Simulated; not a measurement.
Run report: CH₉FSi₂, geometry relaxation (part 1 of 3)

System: CH₉FSi₂.
Method: RKS PBE0-D4/def2-TZVP.

The geometry is a transition state displaced along its imaginary mode. The reaction was set up to form Si1–Si7 and F2–H6 and to break Si1–F2 and H6–Si7 (atoms counted from 1 in the order of the input); sticks are drawn by distance alone. Figures and captions count atoms from 1; the log counts them from 0 in places.

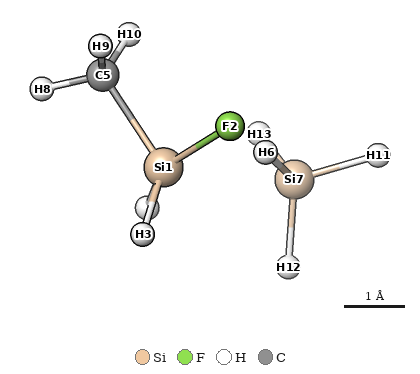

Figure 1. The input geometry (ball-and-stick view, seen at a tilt; atoms are numbered from 1 in the order of the input).

**The input**
```yaml
crystal:
  periodic: [false, false, false]
  atoms:
    - {symbol: Si, position_ang: [-0.639942, -0.466660, 0.374576]}
    - {symbol: F, position_ang: [0.211259, -1.886400, -0.356936]}
    - {symbol: H, position_ang: [-1.931019, -1.184068, 0.322481]}
    - {symbol: H, position_ang: [-1.161387, 1.000057, 0.325604]}
    - {symbol: C, position_ang: [0.438760, -0.425395, 1.881071]}
    - {symbol: H, position_ang: [0.225333, -0.502567, -1.124228]}
    - {symbol: Si, position_ang: [0.185619, 0.904763, -1.795079]}
    - {symbol: H, position_ang: [-0.089906, 0.029379, 2.728755]}
    - {symbol: H, position_ang: [0.728543, -1.449043, 2.133418]}
    - {symbol: H, position_ang: [1.326925, 0.164355, 1.696276]}
    - {symbol: H, position_ang: [1.027629, 0.506094, -2.937106]}
    - {symbol: H, position_ang: [-1.165210, 1.333208, -2.247681]}
    - {symbol: H, position_ang: [0.843496, 1.976179, -1.001150]}
basis:
  gaussian: {orbitals: def2-TZVP}
hamiltonian: {xc: pbe0, dispersion: d4}
relax: {f_tol: 0.005, max_steps: 200}
```

Machine: 8 threads of AMD EPYC, 31 GiB of memory available, shared host.

Command:
```bash
dft run in.yaml --threads 8 --pin off --events-out ev --progress --plain --max-ram 19148MiB
```

**Log**
```
Functional definition: PBE0
  name "PBE0"
  cite "Adamo & Barone, J. Chem. Phys. 110, 6158 (1999) doi:10.1063/1.478522"
  cite "Perdew, Burke & Ernzerhof, Phys. Rev. Lett. 77, 3865 (1996) doi:10.1103/PhysRevLett.77.3865"
  parent pbe
  parameter a = 0.25
  parameter kappa = 0.804
  parameter beta = 0.06672455060314922
  exchange = (1 - a)*pbe_x(kappa = kappa, mu = beta*pi^2/3) + a*exact_x
  correlation = pbe_c(beta = beta)
1268 factors; their error is unknown
mean field evaluation 1: about -19640.3309 eV, gradient 5.6e1 eV
mean field evaluation 2: about -19635.7707 eV, gradient 7.4e1 eV
mean field evaluation 4: about -19646.4093 eV, gradient 3.8e0 eV
mean field evaluation 8: about -19646.4377 eV, gradient 1.3e-2 eV
mean field evaluation 16: about -19646.5100 eV, gradient 2.1e-5 eV
mean field -19646.51001582 eV, -721.9959261986 hartree, gradient 2.1e-5 eV, S^2 0.000000; 0 other end points of the search recorded, 0 dependent functions left out
the calculation of the forces begins
reference -19646.51005262 eV, -721.9959275511 hartree; 26, 26 occupied and 164, 164 virtual orbitals, 1268 factors
relax step   1: F+E_penalty+E_count = -19646.72572387 eV  Δ(F+E_penalty+E_count) = +0.000e0 eV  max|allowed force component| = 1.469e0 eV/Å  Δτ_max = 0.0000 Å  (27 SCF iters, accepted)
these checks for a lower state are left out or cut short: starts, cluster_reference, orbital_swaps, neighbouring_geometries, increment
1268 factors; their error is unknown
mean field -19646.94125401 eV, -722.0117739099 hartree, gradient 1.1e-5 eV, S^2 0.000000; 0 other end points of the search recorded, 0 dependent functions left out
[... from here on the field's lines of each further geometry are left out, up to the last ...]
relax step   2: F+E_penalty+E_count = -19647.15325636 eV  Δ(F+E_penalty+E_count) = -4.275e-1 eV  max|allowed force component| = 1.468e0 eV/Å  Δτ_max = 0.1941 Å  (30 SCF iters, accepted)
relax step   3: F+E_penalty+E_count = -19647.75166397 eV  Δ(F+E_penalty+E_count) = -5.984e-1 eV  max|allowed force component| = 1.058e0 eV/Å  Δτ_max = 0.1962 Å  (33 SCF iters, accepted)
relax step   4: F+E_penalty+E_count = -19648.15358266 eV  Δ(F+E_penalty+E_count) = -4.019e-1 eV  max|allowed force component| = 1.394e0 eV/Å  Δτ_max = 0.1932 Å  (28 SCF iters, accepted)
relax step   5: F+E_penalty+E_count = -19648.45142905 eV  Δ(F+E_penalty+E_count) = -2.978e-1 eV  max|allowed force component| = 5.109e-1 eV/Å  Δτ_max = 0.1949 Å  (28 SCF iters, accepted)
relax step   6: F+E_penalty+E_count = -19648.64761375 eV  Δ(F+E_penalty+E_count) = -1.962e-1 eV  max|allowed force component| = 4.324e-1 eV/Å  Δτ_max = 0.2000 Å  (28 SCF iters, accepted)
relax step   7: F+E_penalty+E_count = -19648.75031548 eV  Δ(F+E_penalty+E_count) = -1.027e-1 eV  max|allowed force component| = 2.227e-1 eV/Å  Δτ_max = 0.2000 Å  (27 SCF iters, accepted)
relax step   8: F+E_penalty+E_count = -19648.77519876 eV  Δ(F+E_penalty+E_count) = -2.488e-2 eV  max|allowed force component| = 2.158e-1 eV/Å  Δτ_max = 0.2000 Å  (27 SCF iters, accepted)
relax step   9: F+E_penalty+E_count = -19648.76518128 eV  Δ(F+E_penalty+E_count) = +1.002e-2 eV  max|allowed force component| = 5.098e-1 eV/Å  Δτ_max = 0.1016 Å  (27 SCF iters, rejected (line search))
relax step  10: F+E_penalty+E_count = -19648.78028591 eV  Δ(F+E_penalty+E_count) = -5.087e-3 eV  max|allowed force component| = 1.391e-2 eV/Å  Δτ_max = 0.0497 Å  (28 SCF iters, accepted)
relax step  11: F+E_penalty+E_count = -19648.78139043 eV  Δ(F+E_penalty+E_count) = -1.105e-3 eV  max|allowed force component| = 4.344e-2 eV/Å  Δτ_max = 0.0402 Å  (28 SCF iters, accepted)
relax step  12: F+E_penalty+E_count = -19648.78283923 eV  Δ(F+E_penalty+E_count) = -1.449e-3 eV  max|allowed force component| = 5.841e-2 eV/Å  Δτ_max = 0.0847 Å  (28 SCF iters, accepted)
relax step  13: F+E_penalty+E_count = -19648.78366161 eV  Δ(F+E_penalty+E_count) = -8.224e-4 eV  max|allowed force component| = 5.900e-2 eV/Å  Δτ_max = 0.0497 Å  (28 SCF iters, accepted)
relax step  14: F+E_penalty+E_count = -19648.78505166 eV  Δ(F+E_penalty+E_count) = -1.390e-3 eV  max|allowed force component| = 6.592e-2 eV/Å  Δτ_max = 0.1292 Å  (28 SCF iters, accepted)
relax step  15: F+E_penalty+E_count = -19648.78588877 eV  Δ(F+E_penalty+E_count) = -8.371e-4 eV  max|allowed force component| = 5.713e-2 eV/Å  Δτ_max = 0.0493 Å  (28 SCF iters, accepted)
relax step  16: F+E_penalty+E_count = -19648.78756088 eV  Δ(F+E_penalty+E_count) = -1.672e-3 eV  max|allowed force component| = 1.351e-1 eV/Å  Δτ_max = 0.1974 Å  (27 SCF iters, accepted)
relax step  17: F+E_penalty+E_count = -19648.78955599 eV  Δ(F+E_penalty+E_count) = -1.995e-3 eV  max|allowed force component| = 9.431e-2 eV/Å  Δτ_max = 0.0220 Å  (29 SCF iters, accepted)
relax step  18: F+E_penalty+E_count = -19648.79276079 eV  Δ(F+E_penalty+E_count) = -3.205e-3 eV  max|allowed force component| = 4.642e-2 eV/Å  Δτ_max = 0.0790 Å  (28 SCF iters, accepted)
relax step  19: F+E_penalty+E_count = -19648.79529949 eV  Δ(F+E_penalty+E_count) = -2.539e-3 eV  max|allowed force component| = 5.608e-2 eV/Å  Δτ_max = 0.1966 Å  (27 SCF iters, accepted)
relax step  20: F+E_penalty+E_count = -19648.79623146 eV  Δ(F+E_penalty+E_count) = -9.320e-4 eV  max|allowed force component| = 3.762e-2 eV/Å  Δτ_max = 0.0129 Å  (30 SCF iters, accepted)
relax step  21: F+E_penalty+E_count = -19648.79659007 eV  Δ(F+E_penalty+E_count) = -3.586e-4 eV  max|allowed force component| = 1.667e-2 eV/Å  Δτ_max = 0.0224 Å  (29 SCF iters, accepted)
relax step  22: F+E_penalty+E_count = -19648.79673774 eV  Δ(F+E_penalty+E_count) = -1.477e-4 eV  max|allowed force component| = 8.789e-3 eV/Å  Δτ_max = 0.0329 Å  (29 SCF iters, accepted)
relax step  23: F+E_penalty+E_count = -19648.79682643 eV  Δ(F+E_penalty+E_count) = -8.869e-5 eV  max|allowed force component| = 1.625e-2 eV/Å  Δτ_max = 0.0197 Å  (29 SCF iters, accepted)
relax step  24: F+E_penalty+E_count = -19648.79693819 eV  Δ(F+E_penalty+E_count) = -1.118e-4 eV  max|allowed force component| = 2.433e-2 eV/Å  Δτ_max = 0.0380 Å  (28 SCF iters, accepted)
relax step  25: F+E_penalty+E_count = -19648.79699521 eV  Δ(F+E_penalty+E_count) = -5.702e-5 eV  max|allowed force component| = 1.971e-2 eV/Å  Δτ_max = 0.0161 Å  (29 SCF iters, accepted)
relax step  26: F+E_penalty+E_count = -19648.79706159 eV  Δ(F+E_penalty+E_count) = -6.638e-5 eV  max|allowed force component| = 9.215e-3 eV/Å  Δτ_max = 0.0249 Å  (29 SCF iters, accepted)
relax step  27: F+E_penalty+E_count = -19648.79708660 eV  Δ(F+E_penalty+E_count) = -2.501e-5 eV  max|allowed force component| = 1.032e-2 eV/Å  Δτ_max = 0.0167 Å  (29 SCF iters, accepted)
relax step  28: F+E_penalty+E_count = -19648.79710565 eV  Δ(F+E_penalty+E_count) = -1.905e-5 eV  max|allowed force component| = 8.619e-3 eV/Å  Δτ_max = 0.0149 Å  (30 SCF iters, accepted)
relax step  29: F+E_penalty+E_count = -19648.79711213 eV  Δ(F+E_penalty+E_count) = -6.480e-6 eV  max|allowed force component| = 5.974e-3 eV/Å  Δτ_max = 0.0110 Å  (23 SCF iters, accepted)
the calculation of the forces begins
reference -19648.60986037 eV, -722.0730940625 hartree; 26, 26 occupied and 164, 164 virtual orbitals, 1268 factors
relax step  30: F+E_penalty+E_count = -19648.79711763 eV  Δ(F+E_penalty+E_count) = -5.497e-6 eV  max|allowed force component| = 2.086e-3 eV/Å  Δτ_max = 0.0023 Å  (21 SCF iters, accepted)
1268 factors; their error is unknown
mean field evaluation 224: about -19648.4588 eV, gradient 7.3e0 eV
```

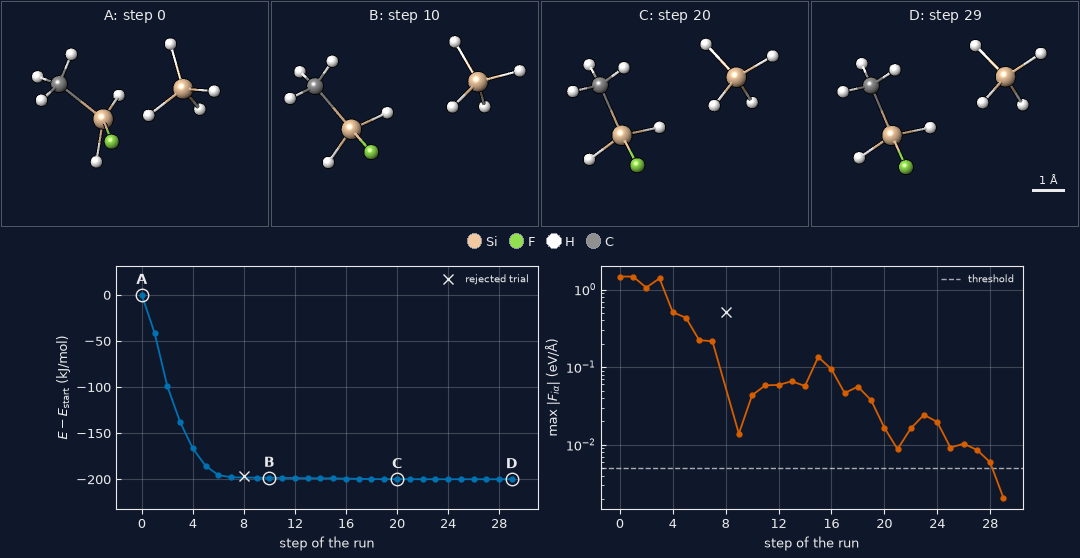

Figure 2. Frames of the relaxation (ball-and-stick view, seen on its broad side) above the curves, on which the letters mark them (the first geometry is step 0 here and step 1 in the log).

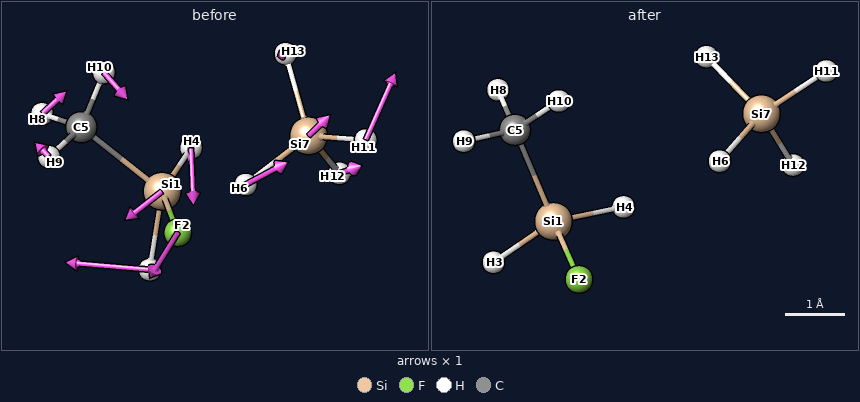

Figure 3. Before (left) and after (right) the relaxation, at one scale (ball-and-stick view, seen on its broad side). The pink arrows give the displacements, at true length. The energy falls by 199.9 kJ/mol in 29 geometry steps. The largest force component goes from 1.5 to 0.0021 eV/Å. The line search rejected the trial step at point 8 (counted from 0) and went back. The largest move after the best rigid fit is that of H3, 1.53 Å. Largest moves by element: H 1.53 Å, F 1.12 Å, Si 0.85 Å, C 0.08 Å. Among the contacts that change: Si1–F2 1.810 → 1.604 Å, H6–Si7 1.560 → 1.485 Å, Si1–H4 1.557 → 1.486 Å, Si7–H11 1.474 → 1.485 Å. Among the angles that change: F2–Si1–H4 152.1° → 107.3°, F2–Si1–H3 90.9° → 107.3°, F2–Si1–C5 94.1° → 109.6°. (Atoms are counted from 1 in the order of the input.)

```
mean field -19648.60982276 eV, -722.0730926804 hartree, gradient 1.8e-5 eV, S^2 0.000000; 1 other end points of the search recorded, 0 dependent functions left out
the calculation of the forces begins
reference -19648.60986037 eV, -722.0730940625 hartree; 26, 26 occupied and 164, 164 virtual orbitals, 1268 factors
Total energy: -19648.79715524 eV, -722.0799770219 hartree
Atom 0 at    -1.053108    -1.006528     0.902246 Å, force     0.000871    -0.000978    -0.002086 eV/Å
Atom 1 at    -0.688742    -2.297784     0.023420 Å, force    -0.000394     0.001225     0.001111 eV/Å
Atom 2 at    -2.134027    -1.402222     1.840270 Å, force    -0.000182    -0.000128     0.000359 eV/Å
Atom 3 at    -1.563592     0.031851    -0.029959 Å, force    -0.000215     0.000384    -0.000052 eV/Å
Atom 4 at     0.455592    -0.427060     1.807712 Å, force    -0.000671    -0.000135     0.001170 eV/Å
Atom 5 at     0.854766    -0.219258    -1.813433 Å, force    -0.000065    -0.000237    -0.000112 eV/Å
Atom 6 at     0.534981     1.200158    -2.110398 Å, force     0.000636     0.000822     0.000158 eV/Å
Atom 7 at     0.216742     0.460003     2.401320 Å, force    -0.000106    -0.000010     0.000216 eV/Å
Atom 8 at     0.826566    -1.199404     2.485169 Å, force     0.000370    -0.000504     0.000316 eV/Å
Atom 9 at     1.254795    -0.163865     1.111671 Å, force     0.000464     0.000234    -0.000743 eV/Å
Atom 10 at     1.512882     1.732249    -3.093303 Å, force     0.000249    -0.000236    -0.000159 eV/Å
Atom 11 at    -0.836522     1.298450    -2.667765 Å, force    -0.000587    -0.000291    -0.000008 eV/Å
Atom 12 at     0.619765     1.993312    -0.856949 Å, force    -0.000371    -0.000149    -0.000172 eV/Å
Dipole moment:     0.082574     0.248304     0.222450 e Å
```

**Trajectory as extended XYZ (Å, eV, eV/Å), 30 frames, from step=1 to step=30**
```
13
Properties=species:S:1:pos:R:3:forces:R:3 step=1 energy=-19646.72572
Si   -0.6399   -0.4667    0.3746    0.2569  -1.4686   0.2293
F     0.2113   -1.8864   -0.3569   -0.7173   0.5170   0.8875
H    -1.9310   -1.1841    0.3225   -0.1556   0.0675   0.1631
H    -1.1614    1.0001    0.3256    0.4303  -0.5128  -0.4368
C     0.4388   -0.4254    1.8811   -0.5002  -0.2285   0.3917
H     0.2253   -0.5026   -1.1242   -0.0115   1.1130  -0.5882
Si    0.1856    0.9048   -1.7951   -0.0465   0.4738  -0.2043
H    -0.0899    0.0294    2.7288    0.0785  -0.0377  -0.1209
H     0.7285   -1.4490    2.1334    0.0610   0.1622   0.0329
H     1.3269    0.1644    1.6963    0.3281   0.1568  -0.0754
H     1.0276    0.5061   -2.9371    0.1559   0.1061  -0.3119
H    -1.1652    1.3332   -2.2477    0.1239  -0.1652   0.0550
H     0.8435    1.9762   -1.0011   -0.0036  -0.1836  -0.0220
13
Properties=species:S:1:pos:R:3:forces:R:3 step=2 energy=-19647.15326
Si   -0.6479   -0.5558    0.4190    0.5109  -1.4676  -0.0914
F     0.1810   -1.9291   -0.3359   -0.9620   0.9795   1.0362
H    -1.9749   -1.2191    0.4271   -0.0228   0.0782   0.1766
H    -1.0531    0.9125    0.1904    0.0955  -0.4233  -0.0047
C     0.4249   -0.4492    1.9319   -0.2612  -0.0473   0.1882
H     0.1939   -0.4241   -1.1407    0.3122   1.2489  -1.1331
Si    0.1964    0.9636   -1.8551    0.2008  -0.5142  -0.0775
H    -0.0965    0.0592    2.7507    0.0470  -0.0505  -0.0705
H     0.7217   -1.4526    2.2457    0.0107   0.1002   0.0323
H     1.3238    0.1273    1.7097    0.0790   0.0180  -0.0443
H     1.0343    0.6284   -3.0368    0.0169   0.1691  -0.1143
H    -1.1700    1.3461   -2.2799    0.0298  -0.0306   0.0736
H     0.8666    1.9927   -1.0261   -0.0567  -0.0604   0.0290
```

The PBE0-D4/def2-TZVP run behind this (13 atoms in its input) needed 22 s (wall time) on 8 threads of AMD EPYC 9R45. The machine was shared, so the time is rough. The program was a development build.
